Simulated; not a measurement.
# Sb_Ca in CaO (Fm-3m), charge 0, part 2 of 2

One charge state (0) of a substitutional impurity in CaO (Fm-3m), run in a cell of 54 host atoms with 1 Ca taken out and 1 Sb put in.

Plane-wave PAW DFT, r2SCAN; relaxation and single points of a defect supercell.

So far: Starting point; Relaxation, r2SCAN.

### 2. Relaxation, r2SCAN (continued)

Level of this step: plane-wave PAW DFT, r2SCAN; relaxation of all atoms of a defect supercell; PAW set soft_1.

Step by step:

| step | energy less that of the first step (eV) | largest force component (eV/Å) |
| --- | --- | --- |
| 1 | 0.0000 | 1.0572 |
| 2 | -0.4000 | 0.6862 |
| 3 | -0.8402 | 0.3472 |
| 4 | -0.9031 | 0.3437 |
| 5 | -0.9386 | 0.1716 |
| 6 | -0.9732 | 0.2190 |
| 7 | -0.8759 | 1.0516 |
| 8 | -1.0114 | 0.2553 |
| 9 | -1.0436 | 0.3039 |
| 10 | -1.0160 | 0.3641 |
| 11 | -1.0722 | 0.2243 |
| 12 | -1.0894 | 0.0742 |
| 13 | -1.0915 | 0.0163 |
| 14 | -1.0915 | 0.0163 |

Relaxation steps 7, 10 were tried and not accepted.

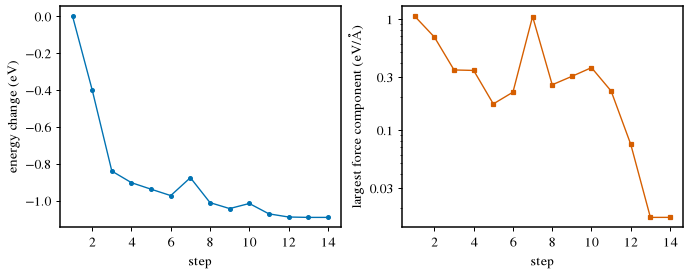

Energy and largest force along the relaxation.

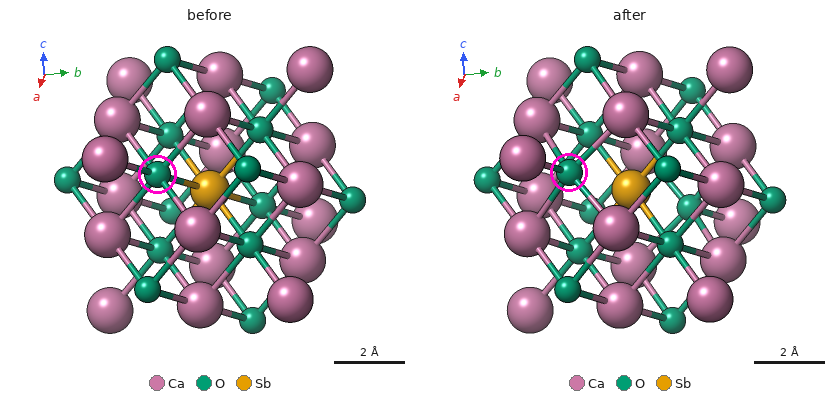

Before and after: the atoms that start within 5 Å of the centre. O46, which moves most, is ringed if it is among them.

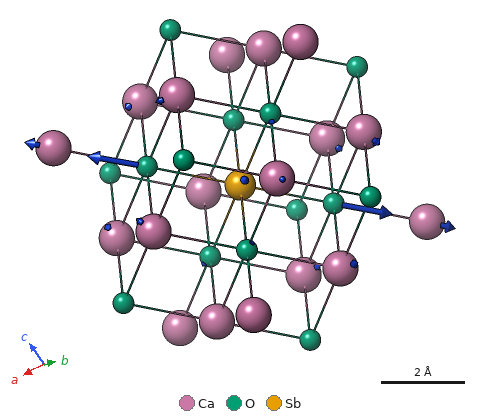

Displacements in the relaxation from the typed sites near the centre, exaggerated, the mean shift taken out; the longest in the cell stands for 0.34 Å.

The atoms that moved most (Å, from the sites as typed, ahead of the random displacement, the mean shift of all atoms taken out):

| atom | dx | dy | dz | length |
| --- | --- | --- | --- | --- |
| O46 | -0.021 | 0.335 | -0.016 | 0.336 |
| O32 | 0.010 | -0.335 | 0.008 | 0.335 |
| Ca19 | -0.007 | -0.102 | -0.002 | 0.102 |
| Ca11 | 0.001 | 0.102 | 0.000 | 0.102 |
| Ca21 | -0.029 | -0.050 | 0.002 | 0.058 |
| Ca53 | -0.036 | 0.042 | -0.001 | 0.055 |
| Sb51 | 0.047 | 0.002 | 0.028 | 0.055 |
| O4 | -0.041 | 0.034 | 0.001 | 0.054 |

The largest force component ends at 0.0163 eV/Å, within the tolerance of 0.02 eV/Å. The energy fell by 1.09 eV, counted from the randomly displaced start.

Neighbours of Sb51 at the end:

| atom | distance (Å) |
| --- | --- |
| O34 | 2.322 |
| O50 | 2.353 |
| O28 | 2.435 |
| O44 | 2.468 |
| O46 | 2.732 |
| O32 | 2.734 |
| Ca53 | 3.362 |
| Ca39 | 3.366 |
| Ca15 | 3.374 |
| Ca21 | 3.375 |
| Ca37 | 3.384 |
| Ca35 | 3.395 |
| Ca33 | 3.408 |
| Ca13 | 3.411 |
| Ca47 | 3.414 |
| Ca49 | 3.418 |

### 3. Single point on the relaxed structure

The relaxed structure is kept and the sampling changed to a 2×2×2 shifted mesh. This run also reports how far each state near the gap is spread, and the spin density at the nuclei.

The sampling is now a 2×2×2 shifted mesh.

File q0_M1.point/input.yaml:

```yaml
crystal:
  checkpoint: "../q0_M1.relax.run"
  host: checkpoint
basis:
  ecutwfc: 500
  xc_grid: 2
hamiltonian:
  xc: r2scan
  pseudopotentials: { kind: paw, paw: { folder: soft_1 } }
kpoints:
  mp_grid: { grid: [2, 2, 2], shift: [0.5, 0.5, 0.5] }
magnetization:
  spin_polarized: true
  initial_magnetization: 1
  spin_locking: { lock_magnetization: hard }
scf:
  occupations: { method: fermi_dirac, width: 0.01 }
  max_iter: 80
output:
  forces: true
  eigenvalues: true
  charged_corrections:
    epsilon: 3.85
    static_epsilon: 16.67
    defect_position: [0.666667, 0.666667, 0.333333]
  eigenstates: { localisation: true }
  populations: true
  efg: {}
  band_densities: [{ bands: [v1, v1] }, { bands: [c1, c1] }]
  write_density: true
  write_potential: true
  volumetric_format: npy
checkpoint:
  read: "../q0_M1.relax.run"
  write: "../q0_M1.point.run"
  compress: false
  write_wavefunctions: false
  write_every: 100000
```

Run with:

```
$ dft run input.yaml --threads 4 --pin off --max-ram 15073MiB --backend cpu --events-out ev --progress --plain --runs-dir out
```

Numbers of over 12 decimals in the logs are rounded to 6 here.

Output:

```text
[...]
crystal.checkpoint: the structure is that of <dir>, a `relax` run, at its step 14: its result, under r2scan at a charge of 0 e; 54 atoms read, 0 with a starting moment; crystal.structure_sha256 for this input is
Sb: output.efg is read without spin–orbit coupling, which moves field gradients at and beside such atoms by some per cent and up to a factor of two; PAW files take it under magnetization.noncollinear and magnetization.spin_orbit
[...]
Crystal: 54 atoms, lattice volume = 744.345 Å³
Basis set: ecut = 500 eV, 18883 PW (Γ), exchange–correlation on 150×150×150 points (8 copies of the dense FFT grid, shifted against one another)
Bands: 273, of which v1, the nominal top of the filled ones, is band 219 counted from 1 (218 counted from 0)
Symmetry: 1 space group operations
[...]
k-points: 4 of 8 (time reversal used)
[...]
Stability of the state it starts from, as read at its close in the collinear treatment: not read, because the mixer in use, unlike msr1, does not test its closes by its own steps (another_mixer); its run was given moments
Starting moments: Σ|m| = 1 μB on 54 of 54 sites; this step starts from the density that it was given
[...]
SCF iter   8: F=-69311.109509 eV  HF=-69311.109509 eV  |F-HF|=1.22e-9  |Δ(HF+E_count)|=   1.17e-7  Δρ=8.10e-7 (↑7.42e-7 ↓8.10e-7)  dr2=1.35e-8  dr2_τ=2.23e-10  dr2_m=4.13e-10  M=1.000 μB ∫|m|=1.144 μB  ethr=2.29e-11  ⟨swp⟩=22.6  Hψ=19701  notcnv=0
SCF 1 converged in 8 iterations: F = -69311.109509 eV  dr2 = 1.35e-8
[...]
this state was not tested for a lower state beside it, because the mixer in use, unlike msr1, does not test its closes by its own steps (another_mixer; see scf.mixing.algorithm and scf.lower_state_search)
SCF converged after 8 iterations
Magnetization: 1.0000 μB (219.0000 up, 218.0000 down)
Absolute magnetization: 1.1525 μB (∫|ρ↑−ρ↓|, with the PAW one-centre terms)
[...]
Per-site moments (μB) at R_I (Å): [(0.000533394, 0.975383), (-1.3203736643748577e-6, 0.976380), (5.172748928268688e-5, 0.988381), [... 51 left out ...]
Free energy (F): -69311.109509 eV
[...]
Internal energy: -69311.109509 eV  (E = F + TS)
E sigma→0 (E₀):  -69311.109509 eV
Fermi energy:    11.281759 (↑ 11.397692, ↓ 10.223190) eV
[...]
--- Forces (eV/Å), atoms counted from 1 ---
  atom   1  Ca    -0.00085062    -0.00456515    -0.01136070
  atom   2  O     -0.01772990    -0.00941177     0.00018693
  [... 25 atoms left out ...]
  atom  28  O     -0.02062462    -0.01989698    -0.02920433
  [... 3 atoms left out ...]
  atom  32  O     -0.04617101    -0.00281369    -0.02760546
  atom  33  Ca     0.00501805    -0.00605252    -0.00537938
  atom  34  O      0.04617592     0.03142692     0.01767919
  [... 9 atoms left out ...]
  atom  44  O     -0.02354813    -0.02082957    -0.01887715
  atom  45  Ca     0.00073070     0.00218305     0.00343142
  atom  46  O      0.04572352     0.00826581     0.03640992
  [... 2 atoms left out ...]
  atom  49  Ca    -0.00592961    -0.00844283     0.00145596
  atom  50  O      0.01684979     0.02338909     0.03637722
  atom  51  Sb    -0.02027112    -0.01061464    -0.01385574
  [... 3 atoms left out ...]
  max |Σ_I F_I| component: 5.11e-2 eV/Å
--- PAW observables at the nuclei: V_zz in 10²¹ V/m², potentials from the cell's mean, atoms counted from 1 ---
  [... 54 lines on atoms farther from the defect left out ...]
  atom  28  O  V_zz =    +3.808182   η = 0.1400   by run symmetry: allowed
            electrostatic potential = -624.605145 V   contact ρ = 2156.241856 e/Å³   contact ρ_s (e/Å³): all electrons -0.001109, valence +0.017681
  [... 6 lines on atoms farther from the defect left out ...]
  atom  32  O  V_zz =    -1.616114   η = 0.0095   by run symmetry: allowed
[...]
atom  33  Ca V_zz =    +1.012368   η = 0.6804   by run symmetry: allowed
[...]
atom  34  O  V_zz =    +4.779308   η = 0.1834   by run symmetry: allowed
[...]
atom  44  O  V_zz =    +3.500215   η = 0.1294   by run symmetry: allowed
[...]
atom  45  Ca V_zz =    -0.470160   η = 0.3809   by run symmetry: allowed
[...]
atom  46  O  V_zz =    -1.627373   η = 0.0053   by run symmetry: allowed
[...]
atom  49  Ca V_zz =    +1.014540   η = 0.6047   by run symmetry: allowed
[...]
atom  50  O  V_zz =    +4.509910   η = 0.1717   by run symmetry: allowed
[...]
atom  51  Sb V_zz =   -69.759520   η = 0.0101   by run symmetry: allowed
[...]
--- Band table (eV; the first three rows and the last of 8) ---
[...]
[... further k-points left out ...]
--- Löwdin populations: 54 sites ---
  site symbol       q [e]    m [muB]
     0     Ca      8.3319    -0.0002
     1      O      7.3670    -0.0000
  [... 25 atoms left out ...]
    27      O      7.2368     0.0063
  [... 3 atoms left out ...]
    31      O      7.3044     0.1459
    32     Ca      8.3370    -0.0000
    33      O      7.2087     0.0128
  [... 9 atoms left out ...]
    43      O      7.2446     0.0049
    44     Ca      8.3351    -0.0004
    45      O      7.3041     0.1462
  [... 2 atoms left out ...]
    48     Ca      8.3373     0.0001
    49      O      7.2167     0.0108
    50     Sb     14.3265     0.6504
  [... 3 atoms left out ...]
  spilling = 0.017678 (of n_electrons = 437.000000)
--- Band densities, each state counted as filled ---
  window                                       electrons  max residual (eV)  cut levels
  bands: [v1, v1]                    1.000000 + 1.000000             3.6e-4           0
  bands: [c1, c1]                    1.000000 + 1.000000             3.0e-4           0
```

The job ended after 4.2 min (4 threads of Arm Neoverse V1, shared host; peak memory 5.4 GiB).

Under r2SCAN at a 2×2×2 shifted mesh the largest force component on this structure is 0.05 eV/Å.

From eigenstates.tsv, first k-point; energies on the run's zero. The participation number counts the atoms that a state is spread over, of 54; bands count from 0.

| spin | band | energy (eV) | occupation | participation | largest share on | share |
| --- | --- | --- | --- | --- | --- | --- |
| down | 212 | 7.252 | 1.00 | 23.1 | O46 | 0.10 |
| down | 213 | 7.266 | 1.00 | 22.8 | O6 | 0.10 |
| down | 214 | 7.363 | 1.00 | 23.7 | O46 | 0.09 |
| down | 215 | 7.528 | 1.00 | 23.2 | O32 | 0.08 |
| down | 216 | 7.529 | 1.00 | 23.7 | O32 | 0.08 |
| down | 217 | 8.591 | 1.00 | 8.6 | Sb51 | 0.19 |
| down | 218 | 11.805 | 0.00 | 5.3 | Sb51 | 0.37 |
| down | 219 | 12.279 | 0.00 | 43.7 | Sb51 | 0.06 |
| down | 220 | 12.356 | 0.00 | 43.7 | Ca39 | 0.04 |
| down | 221 | 12.363 | 0.00 | 45.1 | Ca13 | 0.03 |
| down | 222 | 12.549 | 0.00 | 13.1 | Sb51 | 0.23 |
| up | 213 | 7.229 | 1.00 | 24.2 | O46 | 0.07 |
| up | 214 | 7.326 | 1.00 | 26.9 | O46 | 0.05 |
| up | 215 | 7.485 | 1.00 | 27.7 | O4 | 0.05 |
| up | 216 | 7.505 | 1.00 | 23.2 | O32 | 0.06 |
| up | 217 | 8.265 | 1.00 | 9.1 | Sb51 | 0.17 |
| up | 218 | 10.735 | 1.00 | 4.5 | Sb51 | 0.41 |
| up | 219 | 12.170 | 0.00 | 14.0 | Sb51 | 0.22 |
| up | 220 | 12.281 | 0.00 | 10.5 | Sb51 | 0.26 |
| up | 221 | 12.341 | 0.00 | 44.0 | Ca39 | 0.04 |
| up | 222 | 12.383 | 0.00 | 36.3 | Sb51 | 0.09 |
| up | 223 | 12.388 | 0.00 | 35.1 | Sb51 | 0.10 |

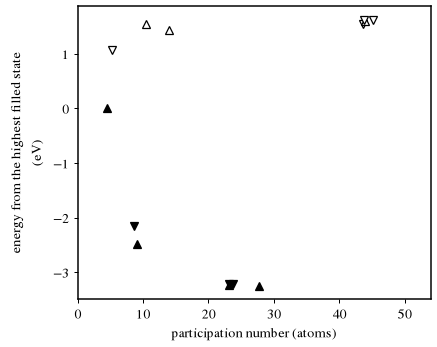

States next to the filling edge at the first k-point: energy against spread. Filled marks are occupied, open marks empty; triangles up and down are the spins.

Under r2SCAN at the first k-point of a 2×2×2 shifted mesh, the highest filled state is spin up, spread over 4 of 54 atoms, and the lowest empty one, 1.07 eV above it, is spin down, spread over 5 of 54 atoms.

Valence electrons by atom (Löwdin), nearest atoms first, with the excess over far atoms of the same element, which can also hold differences between inequivalent host sites (the log counts sites from 0):

| atom | distance from the centre (Å) | electrons | excess |
| --- | --- | --- | --- |
| Sb51 | 0.06 | 14.326 | - |
| O34 | 2.37 | 7.209 | -0.159 |
| O50 | 2.38 | 7.217 | -0.151 |
| O28 | 2.41 | 7.237 | -0.131 |
| O44 | 2.42 | 7.245 | -0.123 |
| O32 | 2.73 | 7.304 | -0.063 |
| O46 | 2.74 | 7.304 | -0.064 |
| Ca49 | 3.38 | 8.337 | 0.003 |

The largest moments in the atoms' spheres: Sb51 0.17, O46 0.16, O32 0.16, O34 0.02, O50 0.01, O28 0.01 μB.

Isotropic hyperfine couplings from the contact spin densities (Fermi contact term with core polarisation, no dipolar part), the largest:

| atom | isotope | distance from the centre (Å) | contact spin density (e/Å³) | A (MHz) |
| --- | --- | --- | --- | --- |
| Sb51 | 121Sb | 0.06 | -4.18 | -667.3 |
| O46 | 17O | 2.74 | 1.16 | -104.2 |
| O32 | 17O | 2.73 | 1.16 | -103.9 |
| Ca19 | 43Ca | 4.89 | 0.241 | -10.8 |
| Ca11 | 43Ca | 4.90 | 0.240 | -10.7 |
| O34 | 17O | 2.37 | 0.0310 | -2.8 |
| O6 | 17O | 7.18 | 0.0298 | -2.7 |
| O50 | 17O | 2.38 | 0.0216 | -1.9 |
| Ca21 | 43Ca | 3.41 | -0.0312 | 1.4 |
| Ca37 | 43Ca | 3.40 | -0.0296 | 1.3 |

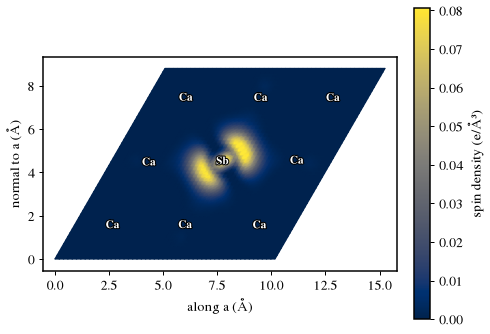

Spin density in the ac plane at fractional y = 0.667, through the centre, with atoms of Ca and Sb within 0.45 Å of it.

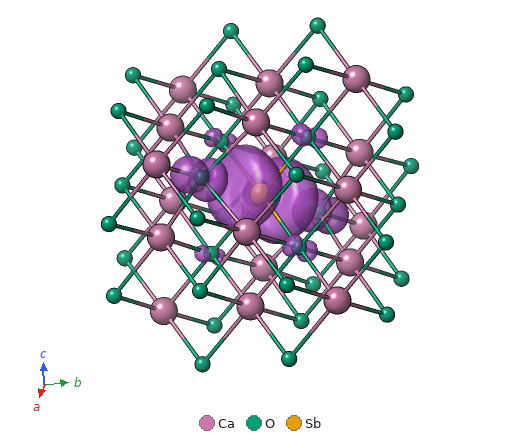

Surface of spin density = 0.018 e/Å³, which holds about 70 % of the integral of its size. Atoms within 5.5 Å of the centre are drawn.

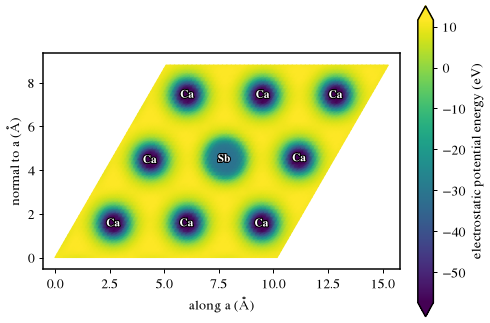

Electrostatic potential energy in the ac plane at fractional y = 0.667, through the centre, with atoms of Ca and Sb within 0.45 Å of it. With pseudopotentials it is smooth inside the atoms' cores, unlike the true potential.

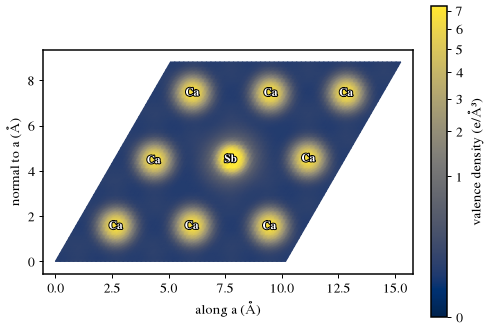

Valence density in the ac plane at fractional y = 0.667, through the centre, with atoms of Ca and Sb within 0.45 Å of it. It is the smooth field of the valence electrons, not physical close to the nuclei. The colour scale is stretched toward low values.

From the caveats of place-levels on the r2SCAN run of this state at a 2×2×2 shifted mesh, each cut to its opening words:

- charge 0 (1 μB): its alignment with the host at atomic sites is doubtful: the cell is too small to show whether the defect's potential has decayed: take a larger one
- charge 0 (1 μB): flagged: stability check not made

### 4. What came out

* charge: 0
* total moment: 1.00 μB, locked in the input
* energy gained in the first finished relaxation of this state as set up: 1.09 eV, from the randomly displaced start
* largest displacement from the ideal sites: 0.34 Å
* neighbours of Sb51: O 2.32, O 2.35, O 2.43, O 2.47, O 2.73, O 2.73 Å
* move of Sb51 off its site: 0.05 Å
* highest filled state at the first k-point: spin up, spread over 4 of 54 atoms
* lowest empty state at the first k-point: 1.07 eV above it, spin down, spread over 5 of 54 atoms
* largest contact hyperfine coupling: -667 MHz (121Sb, Sb51)

At charge 0 the cell relaxes by 1.09 eV from its start (a figure that depends in part on that start) in its first finished relaxation; after the last one (r2SCAN) atoms stand up to 0.34 Å from the ideal sites; at the first k-point the highest filled state is spread over 4 of 54 atoms and the lowest empty one lies 1.07 eV above it. place-levels (r2SCAN) holds charge 0 at 1 μB, and puts (+1/0) at 3.80 eV (no change of the lowest state) and (0/−1) at 3.80 eV (no change of the lowest state) above the valence top, with a gap of 4.20 eV. The energy fell by 1.091 eV from the randomly displaced start; against the sites as typed, O46 ends farthest off, by 0.34 Å, once the mean shift is taken out. What this leaves open: r2SCAN makes the gap too small and tends to spread out bound carriers; spin–orbit coupling, which can matter with heavy atoms, is left out.

[Logs are printed without paths, hosts, clocks, repeated set-up lines and the standing remarks that a program may print on its own settings, such as how far it seeks lower states.]

[Hosts, paths, dates, database ids (printed as entryN), source tags and the programs' standing remarks are cut or masked in the printed files.]

[A defect's name tells the site on which it was built; relaxed atoms can leave that site.]

[For some hosts the program warned that the k-mesh of the response run may be too coarse for force constants and the static dielectric constant; such warnings are not shown here.]
